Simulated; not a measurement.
# SiHCl (triplet): the correlation ladder at distance Cl1–H2 along a hydrogen transfer = 1.672 Å, 6-31G

How much of the correlation energy of SiHCl (triplet) does each wave-function method recover here?

The runs use an electronic-structure code, Gaussian basis; 6-31G, core rule «outside noble gas», up to 10 orbitals frozen.

Plan: UHF; CCSD(T) on ROHF; CCSD(T) on UHF; BCCD(T) on ROHF; CISD; CCSDT(Q) on ROHF; CCSDT(Q) on UHF; CCSDTQ on ROHF; CCSDTQ on UHF; CASSCF and MRCISD+Q, 4 electrons in 4 orbitals; CASSCF and NEVPT2, 4 electrons in 4 orbitals; CASSCF and MRCISD+Q, 12 electrons in 9 orbitals; CASSCF and MRCISD+Q(relaxed), 12 electrons in 9 orbitals; CASSCF and NEVPT2, 12 electrons in 9 orbitals.

### 1 The geometry

The geometry derives from fragments relaxed apart (PBE0/def2-TZVP) and kept rigid, so it is no stationary point. A hydrogen atom is moved between rigid fragments.

3 atoms, charge 0, spin multiplicity 3.

Atoms are counted from 1 here; the program's logs count them from 0.

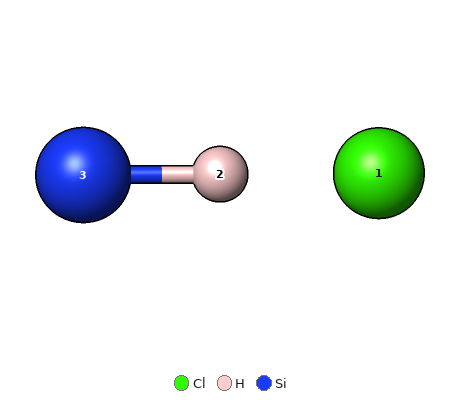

The structure; chlorine green, hydrogen pink, silicon blue; atoms are numbered from 1 in the order of the file.

In the tables R marks a restricted open-shell determinant and U an unrestricted one; 'pair' is the active space of 4 electrons in 4 orbitals; 'valence' is the active space of 12 electrons in 9 orbitals; energies count from the table's Hartree-Fock row.

### 2 UHF

The input, in.yaml:

```yaml
crystal:
  periodic: [false, false, false]
  atoms:
    - {symbol: Cl, position_ang: [0.000000, 0.000000, -1.594667]}
    - {symbol: H, position_ang: [0.000000, 0.000000, 0.077333]}
    - {symbol: Si, position_ang: [0.000000, 0.000000, 1.517333]}
basis:
  gaussian: {orbitals: 6-31G}
magnetization: {spin_polarized: true, initial_magnetization: 2}
hamiltonian: {xc: hf}
output: {orbitals: {seedname: orbitals}}
```

Started as:

```
> dft run in.yaml --threads 1 --pin off --events-out ev --progress --plain --max-ram 3968MiB --backend cpu
```

Log:

```text
Functional definition: HF
  name "HF"
  cite "Fock, Z. Phys. 61, 126 (1930) doi:10.1007/BF01340294"
  parent pbe
  exchange = exact_x
  correlation = 0
312 factors; integrals over basis functions are off by at most 2.4e-4 eV
mean field evaluation 1: about -20375.1667 eV, gradient 1.0e1 eV
mean field evaluation 2: about -20375.1711 eV, gradient 1.0e1 eV
mean field evaluation 4: about -20376.3580 eV, gradient 1.5e0 eV
mean field evaluation 8: about -20376.4686 eV, gradient 5.7e-2 eV
mean field evaluation 16: about -20375.5001 eV, gradient 4.0e0 eV
mean field evaluation 32: about -20368.3257 eV, gradient 9.8e0 eV
mean field -20376.46887776 eV, -748.8214195910 hartree, gradient 2.1e-5 eV, S^2 2.019351; 0 other end points of the search recorded, 0 dependent functions left out
reference -20376.46887776 eV, -748.8214195910 hartree; 17, 15 occupied and 11, 13 virtual orbitals, 312 factors
Total energy: -20376.46887776 eV, -748.8214195910 hartree
```

Wall time 0.27 s (1 thread of AMD EPYC 7R13, shared host).

From the report: ⟨S²⟩ of the determinant 2.019 (pure triplet: 2.00).

### 3 CCSD(T) on ROHF

Changes to in.yaml since step 2:

```diff
@@ -8,4 +8,4 @@
   gaussian: {orbitals: 6-31G}
-magnetization: {spin_polarized: true, initial_magnetization: 2}
-hamiltonian: {xc: hf}
-output: {orbitals: {seedname: orbitals}}
+magnetization: {spin_polarized: false, initial_magnetization: 2}
+correlation: {method: ccsd_t, electrons: outside_noble_gas}
+output: {forces: true}
```

Same command.

Log, shortened:

```text
Functional definition: HF
  name "HF"
  cite "Fock, Z. Phys. 61, 126 (1930) doi:10.1007/BF01340294"
  parent pbe
[...]
312 factors; integrals over basis functions are off by at most 2.4e-4 eV
[...]
mean field -20376.33485723 eV, -748.8164944274 hartree, gradient 2.6e-6 eV, S^2 2.000000; 8 other end points of the search recorded, 0 dependent functions left out
[...]
determinant -20376.33485723 eV, -748.8164944274 hartree, with singles and doubles -20378.86650226 eV, -748.9095306663 hartree
determinant -20374.83101324 eV, -748.7612291801 hartree, with singles and doubles -20378.00333015 eV, -748.8778096761 hartree
determinant -20374.49100335 eV, -748.7487340469 hartree, with singles and doubles -20376.55084359 eV, -748.8244317797 hartree
determinant -20374.45397842 eV, -748.7473734059 hartree, with singles and doubles -20376.51349668 eV, -748.8230593059 hartree
10 core orbitals not correlated: weight in the atoms' cores, before any rotation towards them, 1.000 or more for the frozen orbitals, at most 0.000 for the correlated occupied ones
reference -20376.33485723 eV, -748.8164944274 hartree; 7, 5 occupied and 11, 13 virtual orbitals, 312 factors
second order -1.90405027 eV of doubles, -0.07316902 eV of singles
cycle   1  -2.53172909 eV  change   -8.4e-5 eV  update   1.6e-3
[...]
cycle  11  -2.53265099 eV  change   -5.6e-7 eV  update   6.9e-7
perturbative correction -0.03776886 eV, -0.0013879798 hartree
[...]
Total energy: -20378.90527708 eV, -748.9109556144 hartree
Atom 0 at     0.000000     0.000000    -1.594667 Å, force    -0.000000    -0.000000    -0.844854 eV/Å
Atom 1 at     0.000000     0.000000     0.077333 Å, force     0.000000     0.000000    -3.244123 eV/Å
Atom 2 at     0.000000     0.000000     1.517333 Å, force    -0.000000    -0.000000     4.088977 eV/Å
Dipole moment:     0.000000     0.000000     0.706239 e Å
```

Run time: 1.7 s. Hardware: 1 thread of AMD EPYC 7R13, shared host.

From the report: correlation -2.5704 eV; T1 0.026; largest double amplitude 0.07.

### 4 CCSD(T) on UHF

Changes to in.yaml since step 3:

```diff
@@ -8,3 +8,3 @@
   gaussian: {orbitals: 6-31G}
-magnetization: {spin_polarized: false, initial_magnetization: 2}
+magnetization: {spin_polarized: true, initial_magnetization: 2}
 correlation: {method: ccsd_t, electrons: outside_noble_gas}
```

The command is unchanged.

Log, shortened:

```text
Functional definition: HF
  name "HF"
  cite "Fock, Z. Phys. 61, 126 (1930) doi:10.1007/BF01340294"
  parent pbe
[...]
312 factors; integrals over basis functions are off by at most 2.4e-4 eV
[...]
mean field -20376.46887776 eV, -748.8214195910 hartree, gradient 1.6e-6 eV, S^2 2.019351; 12 other end points of the search recorded, 0 dependent functions left out
determinant -20376.46887776 eV, -748.8214195910 hartree, with singles and doubles -20378.86952808 eV, -748.9096418632 hartree
determinant -20375.72009635 eV, -748.7939023816 hartree, with singles and doubles -20377.95399499 eV, -748.8759966425 hartree
determinant -20374.51767122 eV, -748.7497140731 hartree, with singles and doubles -20376.55106253 eV, -748.8244398258 hartree
determinant -20374.50009916 eV, -748.7490683121 hartree, with singles and doubles -20376.06975504 eV, -748.8067521017 hartree
[...]
10 core orbitals not correlated: weight in the atoms' cores, before any rotation towards them, 1.000 or more for the frozen orbitals, at most 0.000 for the correlated occupied ones
reference -20376.46887776 eV, -748.8214195910 hartree; 7, 5 occupied and 11, 13 virtual orbitals, 312 factors
second order -1.82263535 eV of doubles, -0.00000000 eV of singles
cycle   1  -2.40063820 eV  change    1.2e-5 eV  update   1.6e-3
[...]
cycle  12  -2.40140117 eV  change   -3.4e-8 eV  update   3.3e-7
perturbative correction -0.03572968 eV, -0.0013130415 hartree
[...]
Total energy: -20378.90600861 eV, -748.9109824979 hartree
Atom 0 at     0.000000     0.000000    -1.594667 Å, force     0.000000     0.000000    -0.844706 eV/Å
Atom 1 at     0.000000     0.000000     0.077333 Å, force     0.000000    -0.000000    -3.244157 eV/Å
Atom 2 at     0.000000     0.000000     1.517333 Å, force    -0.000000     0.000000     4.088863 eV/Å
Dipole moment:    -0.000000    -0.000000     0.706662 e Å
```

It took 2.2 s on 1 thread of AMD EPYC 7R13, shared host.

From the report: ⟨S²⟩ of the determinant 2.019 (pure triplet: 2.00); correlation -2.4371 eV; T1 0.021; largest double amplitude 0.07.

### 5 BCCD(T) on ROHF

Changes to in.yaml since step 4:

```diff
@@ -8,4 +8,3 @@
   gaussian: {orbitals: 6-31G}
-magnetization: {spin_polarized: true, initial_magnetization: 2}
-correlation: {method: ccsd_t, electrons: outside_noble_gas}
-output: {forces: true}
+magnetization: {spin_polarized: false, initial_magnetization: 2}
+correlation: {method: bccd_t, electrons: outside_noble_gas}
```

The command is unchanged.

Log, shortened:

```text
Functional definition: HF
  name "HF"
  cite "Fock, Z. Phys. 61, 126 (1930) doi:10.1007/BF01340294"
  parent pbe
[...]
312 factors; integrals over basis functions are off by at most 2.4e-4 eV
[...]
mean field -20376.33485723 eV, -748.8164944274 hartree, gradient 2.6e-6 eV, S^2 2.000000; 8 other end points of the search recorded, 0 dependent functions left out
[...]
determinant -20376.33485723 eV, -748.8164944274 hartree, with singles and doubles -20378.86650226 eV, -748.9095306663 hartree
determinant -20374.83101324 eV, -748.7612291801 hartree, with singles and doubles -20378.00333015 eV, -748.8778096761 hartree
determinant -20374.49100335 eV, -748.7487340469 hartree, with singles and doubles -20376.55084359 eV, -748.8244317797 hartree
determinant -20374.45397842 eV, -748.7473734059 hartree, with singles and doubles -20376.51349668 eV, -748.8230593059 hartree
10 core orbitals not correlated: weight in the atoms' cores, before any rotation towards them, 1.000 or more for the frozen orbitals, at most 0.000 for the correlated occupied ones
reference -20376.33485723 eV, -748.8164944274 hartree; 7, 5 occupied and 11, 13 virtual orbitals, 312 factors
second order -1.90405027 eV of doubles, -0.07316902 eV of singles
cycle   1  -2.53081760 eV  change    8.3e-4 eV  update   7.4e-3
[...]
cycle  10  -2.52656400 eV  change   -1.2e-6 eV  update   9.9e-6
perturbative correction -0.04385317 eV, -0.0016115741 hartree
Total energy: -20378.90527440 eV, -748.9109555159 hartree
```

Wall time 1.6 s (1 thread of AMD EPYC 7R13, shared host).

From the report: correlation -2.5704 eV; largest double amplitude 0.07.

### 6 CISD

Changes to in.yaml since step 5:

```diff
@@ -9,2 +9,2 @@
 magnetization: {spin_polarized: false, initial_magnetization: 2}
-correlation: {method: bccd_t, electrons: outside_noble_gas}
+correlation: {active_space: {ras: {orbitals: [5, 2, 11], electrons: 12, max_holes: 2, max_particles: 2}, fixed_orbitals: true}}
```

Same command.

Log:

```text
Functional definition: HF
  name "HF"
  cite "Fock, Z. Phys. 61, 126 (1930) doi:10.1007/BF01340294"
  parent pbe
  exchange = exact_x
  correlation = 0
312 factors; integrals over basis functions are off by at most 2.4e-4 eV
mean field evaluation 1: about -20374.8914 eV, gradient 1.4e1 eV
mean field evaluation 2: about -20374.8948 eV, gradient 1.4e1 eV
mean field evaluation 4: about -20376.2608 eV, gradient 1.4e0 eV
mean field evaluation 8: about -20376.3328 eV, gradient 2.3e-1 eV
mean field evaluation 16: about -20374.7758 eV, gradient 2.6e0 eV
mean field evaluation 32: about -20374.9428 eV, gradient 9.3e-1 eV
mean field evaluation 64: about -20376.3100 eV, gradient 5.8e-1 eV
mean field -20376.33485723 eV, -748.8164944274 hartree, gradient 2.6e-6 eV, S^2 2.000000; 7 other end points of the search recorded, 0 dependent functions left out
reference -20376.33485723 eV, -748.8164944274 hartree; 17, 15 occupied and 11, 13 virtual orbitals, 312 factors
state -20378.74728966 eV, -748.9051496841 hartree
Total energy: -20378.74728966 eV, -748.9051496841 hartree
```

It took 1.6 s on 1 thread of AMD EPYC 7R13, shared host.

From the report: 7,516 determinants.

### 7 CCSDT(Q) on ROHF

Changes to in.yaml since step 6:

```diff
@@ -9,2 +9,2 @@
 magnetization: {spin_polarized: false, initial_magnetization: 2}
-correlation: {active_space: {ras: {orbitals: [5, 2, 11], electrons: 12, max_holes: 2, max_particles: 2}, fixed_orbitals: true}}
+correlation: {method: ccsdt_q, electrons: outside_noble_gas}
```

Same command.

Log, shortened:

```text
Functional definition: HF
  name "HF"
  cite "Fock, Z. Phys. 61, 126 (1930) doi:10.1007/BF01340294"
  parent pbe
[...]
536 factors; integrals over basis functions are off by at most 1.0e-7 eV
[...]
mean field -20376.33500930 eV, -748.8165000158 hartree, gradient 2.9e-6 eV, S^2 2.000000; 8 other end points of the search recorded, 0 dependent functions left out
[...]
determinant -20376.33500930 eV, -748.8165000158 hartree, with singles and doubles -20378.86663149 eV, -748.9095354154 hartree
determinant -20374.83111988 eV, -748.7612330990 hartree, with singles and doubles -20378.00343631 eV, -748.8778135777 hartree
determinant -20374.49115726 eV, -748.7487397031 hartree, with singles and doubles -20376.55099737 eV, -748.8244374312 hartree
determinant -20374.45413252 eV, -748.7473790690 hartree, with singles and doubles -20376.51365071 eV, -748.8230649664 hartree
10 core orbitals not correlated: weight in the atoms' cores, before any rotation towards them, 1.000 or more for the frozen orbitals, at most 0.000 for the correlated occupied ones
reference -20376.33500930 eV, -748.8165000158 hartree; 7, 5 occupied and 11, 13 virtual orbitals, 536 factors
second order -1.90407153 eV of doubles, -0.07316711 eV of singles
cycle   1  -2.31442170 eV  change   -3.4e-1 eV  update   6.7e-2
[...]
cycle  23  -2.58311633 eV  change   -5.8e-7 eV  update   8.2e-7
perturbative correction -0.00246883 eV, -0.0000907277 hartree
Total energy: -20378.92059446 eV, -748.9115185178 hartree
```

Run time: 5.5 s. Hardware: 1 thread of AMD EPYC 7R13, shared host.

From the report: correlation -2.5856 eV; T1 0.027; largest double amplitude 0.07.

### 8 CCSDT(Q) on UHF

Changes to in.yaml since step 7:

```diff
@@ -8,3 +8,3 @@
   gaussian: {orbitals: 6-31G}
-magnetization: {spin_polarized: false, initial_magnetization: 2}
+magnetization: {spin_polarized: true, initial_magnetization: 2}
 correlation: {method: ccsdt_q, electrons: outside_noble_gas}
```

Same command.

Log, shortened:

```text
Functional definition: HF
  name "HF"
  cite "Fock, Z. Phys. 61, 126 (1930) doi:10.1007/BF01340294"
  parent pbe
[...]
536 factors; integrals over basis functions are off by at most 1.0e-7 eV
[...]
mean field -20376.46902516 eV, -748.8214250078 hartree, gradient 1.9e-6 eV, S^2 2.019350; 12 other end points of the search recorded, 0 dependent functions left out
determinant -20376.46902516 eV, -748.8214250078 hartree, with singles and doubles -20378.86965684 eV, -748.9096465948 hartree
determinant -20375.72023945 eV, -748.7939076405 hartree, with singles and doubles -20377.95410171 eV, -748.8760005646 hartree
determinant -20374.51782433 eV, -748.7497196999 hartree, with singles and doubles -20376.55121614 eV, -748.8244454705 hartree
determinant -20374.50024160 eV, -748.7490735465 hartree, with singles and doubles -20376.06991071 eV, -748.8067578222 hartree
determinant -20374.48105748 eV, -748.7483685432 hartree, with singles and doubles -20376.51387679 eV, -748.8230732749 hartree
determinant -20373.15157031 eV, -748.6995107907 hartree, with singles and doubles -20375.62657877 eV, -748.7904656741 hartree
determinant -20373.12172354 eV, -748.6984139420 hartree, with singles and doubles -20375.42770336 eV, -748.7831571376 hartree
10 core orbitals not correlated: weight in the atoms' cores, before any rotation towards them, 1.000 or more for the frozen orbitals, at most 0.000 for the correlated occupied ones
reference -20376.46902516 eV, -748.8214250078 hartree; 7, 5 occupied and 11, 13 virtual orbitals, 536 factors
second order -1.82266137 eV of doubles, -0.00000000 eV of singles
cycle   1  -2.17232123 eV  change   -3.5e-1 eV  update   6.6e-2
[...]
cycle  23  -2.44947959 eV  change   -5.7e-7 eV  update   9.1e-7
perturbative correction -0.00239199 eV, -0.0000879041 hartree
Total energy: -20378.92089674 eV, -748.9115296265 hartree
```

Wall time 7.5 s (1 thread of AMD EPYC 7R13, shared host).

From the report: ⟨S²⟩ of the determinant 2.019 (pure triplet: 2.00); correlation -2.4519 eV; T1 0.022; largest double amplitude 0.07.

### 9 CCSDTQ on ROHF

Changes to in.yaml since step 8:

```diff
@@ -8,3 +8,3 @@
   gaussian: {orbitals: 6-31G}
-magnetization: {spin_polarized: true, initial_magnetization: 2}
-correlation: {method: ccsdt_q, electrons: outside_noble_gas}
+magnetization: {spin_polarized: false, initial_magnetization: 2}
+correlation: {method: ccsdtq, electrons: outside_noble_gas}
```

Started as:

```
> dft run in.yaml --threads 2 --pin off --events-out ev --progress --plain --max-ram 23808MiB --backend cuda --devices 0, --max-vram 18GiB
```

Log, shortened:

```text
Functional definition: HF
  name "HF"
  cite "Fock, Z. Phys. 61, 126 (1930) doi:10.1007/BF01340294"
  parent pbe
[...]
536 factors; integrals over basis functions are off by at most 1.0e-7 eV
[...]
mean field -20376.33500930 eV, -748.8165000158 hartree, gradient 2.9e-6 eV, S^2 2.000000; 8 other end points of the search recorded, 0 dependent functions left out
[...]
determinant -20376.33500930 eV, -748.8165000158 hartree, with singles and doubles -20378.86663122 eV, -748.9095354053 hartree
determinant -20374.83111988 eV, -748.7612330990 hartree, with singles and doubles -20378.00343939 eV, -748.8778136909 hartree
determinant -20374.49115726 eV, -748.7487397031 hartree, with singles and doubles -20376.55099744 eV, -748.8244374335 hartree
determinant -20374.45413252 eV, -748.7473790690 hartree, with singles and doubles -20376.51365085 eV, -748.8230649717 hartree
10 core orbitals not correlated: weight in the atoms' cores, before any rotation towards them, 1.000 or more for the frozen orbitals, at most 0.000 for the correlated occupied ones
reference -20376.33500930 eV, -748.8165000158 hartree; 7, 5 occupied and 11, 13 virtual orbitals, 536 factors
second order -1.90407153 eV of doubles, -0.07316711 eV of singles
cycle   1  -2.31442221 eV  change   -3.4e-1 eV  update   6.7e-2
[...]
cycle  26  -2.58577762 eV  change   -9.4e-8 eV  update   1.4e-6
Total energy: -20378.92078692 eV, -748.9115255909 hartree
```

It took 26 s on 1 × H100 (card shared with other runs) with 2 threads of AMD EPYC 7R13, shared host; peak host memory 0.92 GiB.

From the report: correlation -2.5858 eV; T1 0.027; largest double amplitude 0.07.

### 10 CCSDTQ on UHF

Changes to in.yaml since step 9:

```diff
@@ -8,3 +8,3 @@
   gaussian: {orbitals: 6-31G}
-magnetization: {spin_polarized: false, initial_magnetization: 2}
+magnetization: {spin_polarized: true, initial_magnetization: 2}
 correlation: {method: ccsdtq, electrons: outside_noble_gas}
```

Launched as before.

Log, shortened:

```text
Functional definition: HF
  name "HF"
  cite "Fock, Z. Phys. 61, 126 (1930) doi:10.1007/BF01340294"
  parent pbe
[...]
536 factors; integrals over basis functions are off by at most 1.0e-7 eV
[...]
mean field -20376.46902516 eV, -748.8214250078 hartree, gradient 1.9e-6 eV, S^2 2.019350; 12 other end points of the search recorded, 0 dependent functions left out
determinant -20376.46902516 eV, -748.8214250078 hartree, with singles and doubles -20378.86965683 eV, -748.9096465946 hartree
determinant -20375.72023945 eV, -748.7939076405 hartree, with singles and doubles -20377.95409928 eV, -748.8760004753 hartree
determinant -20374.51782433 eV, -748.7497196999 hartree, with singles and doubles -20376.55121629 eV, -748.8244454763 hartree
determinant -20374.50024160 eV, -748.7490735465 hartree, with singles and doubles -20376.06990858 eV, -748.8067577440 hartree
determinant -20374.48105748 eV, -748.7483685432 hartree, with singles and doubles -20376.51387687 eV, -748.8230732778 hartree
determinant -20373.15157031 eV, -748.6995107907 hartree, with singles and doubles -20375.62656873 eV, -748.7904653051 hartree
determinant -20373.12172354 eV, -748.6984139420 hartree, with singles and doubles -20375.42770416 eV, -748.7831571669 hartree
10 core orbitals not correlated: weight in the atoms' cores, before any rotation towards them, 1.000 or more for the frozen orbitals, at most 0.000 for the correlated occupied ones
reference -20376.46902516 eV, -748.8214250078 hartree; 7, 5 occupied and 11, 13 virtual orbitals, 536 factors
second order -1.82266137 eV of doubles, -0.00000000 eV of singles
cycle   1  -2.17232174 eV  change   -3.5e-1 eV  update   6.6e-2
[...]
cycle  26  -2.45193714 eV  change   -1.0e-7 eV  update   1.1e-6
Total energy: -20378.92096230 eV, -748.9115320357 hartree
```

Run time: 27 s. Hardware: 1 × H100 (card shared with other runs) with 2 threads of AMD EPYC 7R13, shared host; peak host memory 0.92 GiB.

From the report: ⟨S²⟩ of the determinant 2.019 (pure triplet: 2.00); correlation -2.4519 eV; T1 0.022; largest double amplitude 0.07.

### 11 CASSCF and MRCISD+Q, 4 electrons in 4 orbitals

Changes to in.yaml since step 10:

```diff
@@ -8,3 +8,3 @@
   gaussian: {orbitals: 6-31G}
-magnetization: {spin_polarized: true, initial_magnetization: 2}
-correlation: {method: ccsdtq, electrons: outside_noble_gas}
+magnetization: {spin_polarized: false, initial_magnetization: 2}
+correlation: {method: fic_mrcisd_q, electrons: outside_noble_gas, active_space: {window: {electrons: 4, orbitals: 4}}}
```

Started as:

```
> dft run in.yaml --threads 1 --pin off --events-out ev --progress --plain --max-ram 3968MiB --backend cpu
```

Log, shortened:

```text
Functional definition: HF
  name "HF"
  cite "Fock, Z. Phys. 61, 126 (1930) doi:10.1007/BF01340294"
  parent pbe
[...]
312 factors; integrals over basis functions are off by at most 2.4e-4 eV
[...]
mean field -20376.33485723 eV, -748.8164944274 hartree, gradient 2.6e-6 eV, S^2 2.000000; 7 other end points of the search recorded, 0 dependent functions left out
reference -20376.33485723 eV, -748.8164944274 hartree; 17, 15 occupied and 11, 13 virtual orbitals, 312 factors
state -20376.77445215 eV, -748.8326492427 hartree
contracted CI cycle   1: correlation 0.00000000 eV, 0.0000000000 hartree, residual 9.51e0 eV
contracted CI cycle   2: correlation -1.85590197 eV, -0.0682031395 hartree, residual 2.01e0 eV
contracted CI cycle   3: correlation -1.97500266 eV, -0.0725800089 hartree, residual 6.23e-1 eV
[...]
contracted CI cycle   4: correlation -2.07122322 eV, -0.0761160496 hartree, residual 1.87e-1 eV
contracted CI cycle   5: correlation -2.07283934 eV, -0.0761754409 hartree, residual 1.13e-1 eV
contracted CI cycle   6: correlation -2.07337716 eV, -0.0761952052 hartree, residual 5.67e-2 eV
contracted CI cycle   7: correlation -2.07350085 eV, -0.0761997508 hartree, residual 2.48e-2 eV
contracted CI cycle   8: correlation -2.07352162 eV, -0.0762005139 hartree, residual 9.21e-3 eV
contracted CI cycle   9: correlation -2.07352480 eV, -0.0762006311 hartree, residual 4.36e-3 eV
contracted CI cycle  10: correlation -2.07352549 eV, -0.0762006564 hartree, residual 1.82e-3 eV
contracted CI cycle  11: correlation -2.07352562 eV, -0.0762006609 hartree, residual 7.69e-4 eV
state -20376.68331474 eV, -748.8293000047 hartree; corrected -20378.87030091 eV, -748.9096702642 hartree
state -20376.77445215 eV, -748.8326492427 hartree; corrected -20378.88259034 eV, -748.9101218921 hartree
Total energy: -20378.88259034 eV, -748.9101218921 hartree
```

Wall time 2 s (1 thread of AMD EPYC 7R13, shared host).

From the report: 18 determinants; active occupations 1.98, 1.00, 1.00, 0.02.

(Part 1 of 2 ends here.)
